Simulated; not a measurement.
# Run report: C$_{2}$H$_{11}$BFNSi, molecular dynamics (part 1 of 2)

The run: molecular dynamics of C$_{2}$H$_{11}$BFNSi, SMILES C[B-](C)(F)[NH2+][SiH3]. Method and program: RKS r2SCAN-d3bj/6-31G*.

The geometry comes from this level: PBE0-D4/def2-TZVP. Figures and captions count atoms from 1; the log counts them from 0 in places.

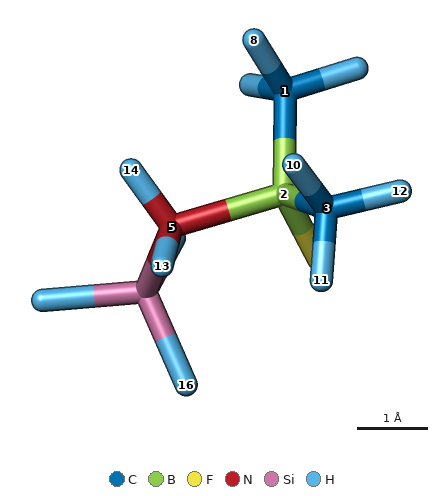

**Figure 1.** The structure as given in the input (stick view, seen at a tilt; atoms are numbered from 1 in the order of the input). Bond lengths as drawn: B–C 1.60 Å, B–F 1.43 Å, B–N 1.69 Å, C–H 1.09 to 1.10 Å, H–N 1.02 Å, H–Si 1.47 to 1.49 Å and N–Si 1.81 Å.

**Input**
```yaml
crystal:
  periodic: [false, false, false]
  atoms:
    - {symbol: C, position_ang: [-0.511042, -0.668474, -1.597032]}
    - {symbol: B, position_ang: [-0.068095, -0.644246, -0.056955]}
    - {symbol: C, position_ang: [1.066409, -1.677697, 0.397506]}
    - {symbol: F, position_ang: [-1.194156, -0.661673, 0.823724]}
    - {symbol: N, position_ang: [0.517131, 0.912009, 0.253019]}
    - {symbol: Si, position_ang: [-0.817110, 1.905495, 0.961658]}
    - {symbol: H, position_ang: [-0.994136, -1.622871, -1.826706]}
    - {symbol: H, position_ang: [0.336961, -0.574921, -2.285370]}
    - {symbol: H, position_ang: [-1.235577, 0.114945, -1.850608]}
    - {symbol: H, position_ang: [1.989762, -1.579193, -0.184692]}
    - {symbol: H, position_ang: [1.326896, -1.575598, 1.458603]}
    - {symbol: H, position_ang: [0.718682, -2.705946, 0.260109]}
    - {symbol: H, position_ang: [1.300059, 0.845577, 0.898636]}
    - {symbol: H, position_ang: [0.880467, 1.317408, -0.604447]}
    - {symbol: H, position_ang: [-2.004953, 1.804916, 0.097080]}
    - {symbol: H, position_ang: [-1.017136, 1.503278, 2.364747]}
    - {symbol: H, position_ang: [-0.313060, 3.306593, 0.930928]}
basis:
  gaussian: {orbitals: "6-31G*"}
hamiltonian: {xc: {name: r2SCAN}, dispersion: d3bj}
md: {timestep: 1 fs, n_steps: 20, ensemble: nvt_langevin, temperature: 700, initial_velocities: maxwell_boltzmann, friction: 0.01, seed: 314}
```

Launch command:
```bash
dft run in.yaml --threads 4 --pin off --events-out ev --progress --plain --max-ram 11315MiB
```

**What the program printed**
```
Warning: the engine holds no damping parameters fitted to this dispersion correction and functional, so the run takes those fitted to r2scan beside the three-body term, which d3bj leaves out (hamiltonian.dispersion, under Limitations)
Functional definition: r2SCAN
  name "r2SCAN"
  cite "Furness, Kaplan, Ning, Perdew & Sun, J. Phys. Chem. Lett. 11, 8208 (2020) doi:10.1021/acs.jpclett.0c02405"
  cite "Furness, Kaplan, Ning, Perdew & Sun, J. Phys. Chem. Lett. 11, 9248 (2020) doi:10.1021/acs.jpclett.0c03077"
  parent r2scan
  parameter k0 = 0.174
  parameter k1 = 0.065
  parameter a1 = 4.9479
  exchange = r2scan_x(k0 = k0, k1 = k1, a1 = a1)
  correlation = r2scan_c
1485 factors; their error is unknown
mean field evaluation 1: about -14999.7901 eV, gradient 7.4e1 eV
mean field evaluation 2: about -14990.0357 eV, gradient 9.5e1 eV
mean field evaluation 4: about -15011.6088 eV, gradient 4.5e0 eV
mean field evaluation 8: about -15011.6604 eV, gradient 1.4e-1 eV
mean field evaluation 16: about -15011.5554 eV, gradient 2.0e-4 eV
mean field -15011.55544377 eV, -551.6644873607 hartree, gradient 8.4e-6 eV, S^2 0.000000; 0 other end points of the search recorded, 0 dependent functions left out
the calculation of the forces begins
reference -15011.55545407 eV, -551.6644877392 hartree; 29, 29 occupied and 87, 87 virtual orbitals, 1485 factors
md step     0: t =     0.00 fs  T =   658.8 K  F+E_penalty+E_count = -15011.67188956 eV  E_kin = 1.447712 eV  (28 SCF iters)
these checks for a lower state are left out or cut short: starts, cluster_reference, orbital_swaps, neighbouring_geometries, increment
1485 factors; their error is unknown
mean field -15011.38041790 eV, -551.6580552789 hartree, gradient 1.2e-5 eV, S^2 0.000000; 0 other end points of the search recorded, 0 dependent functions left out
[... from here on the field's lines of each further geometry are left out, up to the last ...]
md step     1: t =     1.00 fs  T =   597.7 K  F+E_penalty+E_count = -15011.49689076 eV  E_kin = 1.313408 eV  (28 SCF iters, 3 dispersion substeps)
md step     2: t =     2.00 fs  T =   444.5 K  F+E_penalty+E_count = -15011.16869939 eV  E_kin = 0.976703 eV  (30 SCF iters, 3 dispersion substeps)
md step     3: t =     3.00 fs  T =   370.2 K  F+E_penalty+E_count = -15010.97884242 eV  E_kin = 0.813505 eV  (30 SCF iters, 3 dispersion substeps)
md step     4: t =     4.00 fs  T =   366.5 K  F+E_penalty+E_count = -15010.99363615 eV  E_kin = 0.805299 eV  (30 SCF iters, 3 dispersion substeps)
md step     5: t =     5.00 fs  T =   435.5 K  F+E_penalty+E_count = -15011.09384863 eV  E_kin = 0.957014 eV  (29 SCF iters, 3 dispersion substeps)
md step     6: t =     6.00 fs  T =   427.5 K  F+E_penalty+E_count = -15011.08038798 eV  E_kin = 0.939368 eV  (29 SCF iters, 3 dispersion substeps)
md step     7: t =     7.00 fs  T =   366.8 K  F+E_penalty+E_count = -15010.87595167 eV  E_kin = 0.805915 eV  (29 SCF iters, 3 dispersion substeps)
md step     8: t =     8.00 fs  T =   290.6 K  F+E_penalty+E_count = -15010.73898905 eV  E_kin = 0.638594 eV  (30 SCF iters, 3 dispersion substeps)
md step     9: t =     9.00 fs  T =   346.0 K  F+E_penalty+E_count = -15010.86207137 eV  E_kin = 0.760360 eV  (29 SCF iters, 3 dispersion substeps)
md step    10: t =    10.00 fs  T =   383.9 K  F+E_penalty+E_count = -15010.98519195 eV  E_kin = 0.843554 eV  (29 SCF iters, 3 dispersion substeps)
md step    11: t =    11.00 fs  T =   362.1 K  F+E_penalty+E_count = -15010.95799976 eV  E_kin = 0.795710 eV  (30 SCF iters, 3 dispersion substeps)
md step    12: t =    12.00 fs  T =   312.3 K  F+E_penalty+E_count = -15010.86644688 eV  E_kin = 0.686246 eV  (30 SCF iters, 3 dispersion substeps)
md step    13: t =    13.00 fs  T =   319.5 K  F+E_penalty+E_count = -15010.82980589 eV  E_kin = 0.702039 eV  (29 SCF iters, 3 dispersion substeps)
md step    14: t =    14.00 fs  T =   373.5 K  F+E_penalty+E_count = -15010.88103988 eV  E_kin = 0.820687 eV  (29 SCF iters, 3 dispersion substeps)
md step    15: t =    15.00 fs  T =   415.0 K  F+E_penalty+E_count = -15010.90411981 eV  E_kin = 0.911955 eV  (29 SCF iters, 3 dispersion substeps)
md step    16: t =    16.00 fs  T =   389.2 K  F+E_penalty+E_count = -15010.80593904 eV  E_kin = 0.855136 eV  (30 SCF iters, 3 dispersion substeps)
md step    17: t =    17.00 fs  T =   368.6 K  F+E_penalty+E_count = -15010.73082169 eV  E_kin = 0.809928 eV  (30 SCF iters, 3 dispersion substeps)
md step    18: t =    18.00 fs  T =   438.3 K  F+E_penalty+E_count = -15010.80159881 eV  E_kin = 0.963020 eV  (30 SCF iters, 3 dispersion substeps)
md step    19: t =    19.00 fs  T =   509.5 K  F+E_penalty+E_count = -15010.91247352 eV  E_kin = 1.119602 eV  (30 SCF iters, 3 dispersion substeps)
the calculation of the forces begins
reference -15010.85865193 eV, -551.6388807332 hartree; 29, 29 occupied and 87, 87 virtual orbitals, 1485 factors
1485 factors; their error is unknown
mean field evaluation 192: about -15010.8585 eV, gradient 3.1e-1 eV
mean field -15010.85864154 eV, -551.6388803512 hartree, gradient 2.3e-5 eV, S^2 0.000000; 1 other end points of the search recorded, 0 dependent functions left out
the calculation of the forces begins
reference -15010.85865193 eV, -551.6388807332 hartree; 29, 29 occupied and 87, 87 virtual orbitals, 1485 factors
md step    20: t =    20.00 fs  T =   566.6 K  F+E_penalty+E_count = -15010.97463764 eV  E_kin = 1.245026 eV  (29 SCF iters, 3 dispersion substeps)
```

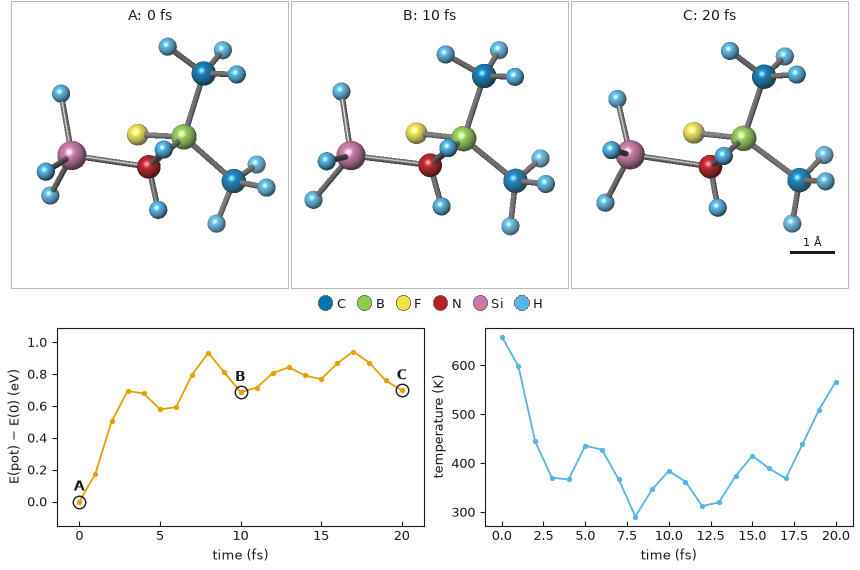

**Figure 2.** Frames of the molecular dynamics (ball-and-stick, seen at a tilt) above the curves, on which the letters mark them. The trajectory kept here has 21 frames over 20 fs. The temperature starts at 659 K, ranges from 291 to 659 K and averages 403 K over the second half. The potential energy ends 0.697 eV above its first value. After an unweighted best fit of the last frame on the first, the root-mean-square displacement is 0.23 Å, and H17 has moved furthest (0.49 Å).

```
Total energy: -15010.97464804 eV, -551.6431435113 hartree
Atom 0 at    -0.346374    -0.715811    -1.539970 Å, force    -0.826121    -1.740700     0.881114 eV/Å
Atom 1 at    -0.042892    -0.709146     0.028416 Å, force     0.724247     0.727305    -0.894250 eV/Å
Atom 2 at     1.175940    -1.748591     0.398767 Å, force    -0.577577     0.766498    -0.240502 eV/Å
Atom 3 at    -1.258854    -0.590745     0.793839 Å, force     0.712696    -0.597520     0.222538 eV/Å
Atom 4 at     0.555889     0.847212     0.259625 Å, force    -1.366268     2.094479    -1.843200 eV/Å
Atom 5 at    -0.832059     1.947080     0.887122 Å, force     0.725515    -0.706523    -0.882837 eV/Å
Atom 6 at    -0.779540    -1.722846    -1.711819 Å, force    -0.453123     0.489760    -0.355058 eV/Å
Atom 7 at     0.454576    -0.677040    -2.224179 Å, force     1.724235     0.035989    -0.666287 eV/Å
Atom 8 at    -0.991510     0.070428    -1.863043 Å, force    -1.208435     0.544358    -0.227965 eV/Å
Atom 9 at     2.043834    -1.436972    -0.263423 Å, force    -0.610954    -0.488117     0.916360 eV/Å
Atom 10 at     1.462978    -1.898041     1.460385 Å, force     0.116568     0.236403    -0.408004 eV/Å
Atom 11 at     0.813815    -2.707760     0.027389 Å, force     0.233416    -0.425409    -0.047323 eV/Å
Atom 12 at     1.213633     0.761697     0.959428 Å, force     2.052209    -0.186525     2.384778 eV/Å
Atom 13 at     1.088024     1.355565    -0.508188 Å, force    -0.989570    -1.098546     0.738439 eV/Å
Atom 14 at    -2.088325     1.630537     0.254521 Å, force    -0.577826    -0.126815    -0.276144 eV/Å
Atom 15 at    -0.885980     1.847166     2.340009 Å, force     0.103100     0.098273     0.426672 eV/Å
Atom 16 at    -0.458728     3.271595     0.351282 Å, force     0.217890     0.377091     0.271671 eV/Å
Dipole moment:     0.440131     0.759265     0.117019 e Å
```

**Trajectory as extended XYZ (Å, eV, eV/Å), 13 of the 21 frames kept, from step=0 to step=20**
```
17
Properties=species:S:1:pos:R:3:forces:R:3 step=0 time_fs=0.0 energy=-15011.67189 temperature=658.8
C    -0.5110   -0.6685   -1.5970    0.0582   0.0669   0.0754
B    -0.0681   -0.6442   -0.0570   -0.1244  -0.2256  -0.0248
C     1.0664   -1.6777    0.3975   -0.0144   0.1005  -0.0223
F    -1.1942   -0.6617    0.8237   -0.1237   0.0401   0.1199
N     0.5171    0.9120    0.2530    0.0245  -0.0721  -0.0714
Si   -0.8171    1.9055    0.9617   -0.2179   0.0078   0.0896
H    -0.9941   -1.6229   -1.8267   -0.0646  -0.1177  -0.0323
H     0.3370   -0.5749   -2.2854    0.1064   0.0100  -0.1227
H    -1.2356    0.1149   -1.8506   -0.1057   0.0992  -0.0670
H     1.9898   -1.5792   -0.1847    0.1459  -0.0099  -0.0701
H     1.3269   -1.5756    1.4586    0.0488  -0.0064   0.1504
H     0.7187   -2.7059    0.2601   -0.0392  -0.1332  -0.0144
H     1.3001    0.8456    0.8986    0.2129  -0.0008   0.1690
H     0.8805    1.3174   -0.6044    0.1274   0.1244  -0.2214
H    -2.0050    1.8049    0.0971   -0.0345   0.0249  -0.0126
H    -1.0171    1.5033    2.3647   -0.0067   0.0244   0.0469
H    -0.3131    3.3066    0.9309    0.0069   0.0675   0.0078
17
Properties=species:S:1:pos:R:3:forces:R:3 step=2 time_fs=2.0 energy=-15011.16870 temperature=444.5
C    -0.4895   -0.6779   -1.5891   -0.2778   1.3227  -0.0076
B    -0.0538   -0.6370   -0.0388   -0.5291  -0.4354  -0.4360
C     1.0693   -1.6748    0.3995   -1.4883  -1.5466   0.1536
F    -1.2004   -0.6565    0.8134   -0.1534   0.0765   0.3382
N     0.5081    0.8974    0.2549    0.5761   1.1750  -3.2786
Si   -0.8223    1.9080    0.9566    0.9768   0.9618  -1.1159
H    -1.0349   -1.5799   -1.8276    0.1100  -0.7474  -0.1495
H     0.4111   -0.5780   -2.2578   -0.9492   0.0282   0.1521
H    -1.2910    0.1139   -1.7833    1.1864  -0.4395  -0.1204
H     1.9544   -1.5745   -0.1653    1.3926   0.1009  -1.0661
H     1.3812   -1.6103    1.4362   -0.0742  -0.0721   0.6519
H     0.6908   -2.7441    0.2070    0.5041   1.3477   0.3760
H     1.2912    0.8063    0.8509    1.2179  -0.0289   1.2215
H     0.9471    1.3095   -0.6778   -1.3328  -0.8738   2.2911
H    -1.9760    1.7517    0.1426   -0.9255  -0.0117  -0.7201
H    -1.0477    1.6503    2.3081   -0.1786  -0.6010   1.8515
H    -0.3304    3.3336    0.9048   -0.0551  -0.2563  -0.1418
17
Properties=species:S:1:pos:R:3:forces:R:3 step=3 time_fs=3.0 energy=-15010.97884 temperature=370.2
C    -0.4780   -0.6819   -1.5848   -0.5211   1.4047   0.0639
B    -0.0462   -0.6343   -0.0319   -0.7387  -0.5451  -0.5655
C     1.0692   -1.6749    0.4015   -1.1172  -1.7965   0.0444
F    -1.2025   -0.6534    0.8082   -0.1609   0.0829   0.4225
N     0.5024    0.8910    0.2512    1.5005   1.1622  -2.8447
Si   -0.8242    1.9104    0.9538    1.2901   1.1017  -1.4268
H    -1.0544   -1.5661   -1.8283    0.3074  -0.7917  -0.1435
H     0.4380   -0.5803   -2.2429   -1.2117   0.0394   0.1390
H    -1.3043    0.1071   -1.7500    1.5089  -0.4402  -0.2214
H     1.9559   -1.5739   -0.1729    1.1720   0.1080  -0.9704
H     1.4085   -1.6249    1.4343   -0.1776  -0.1079   0.5593
H     0.6918   -2.7514    0.1847    0.5535   1.5725   0.5155
H     1.3041    0.7863    0.8466    0.5742   0.0879   0.8330
H     0.9631    1.2941   -0.6856   -1.5367  -0.8491   2.4081
H    -1.9696    1.7321    0.1546   -1.1776  -0.0359  -0.9097
H    -1.0647    1.7140    2.2979   -0.2201  -0.7113   2.2936
H    -0.3343    3.3376    0.8858   -0.0450  -0.2815  -0.1972
```

Cost: the run behind this (17 atoms in its input) took 29 s of wall time on 4 threads of Intel Xeon 6975P-C. The host was shared with other jobs. The program was a development build.
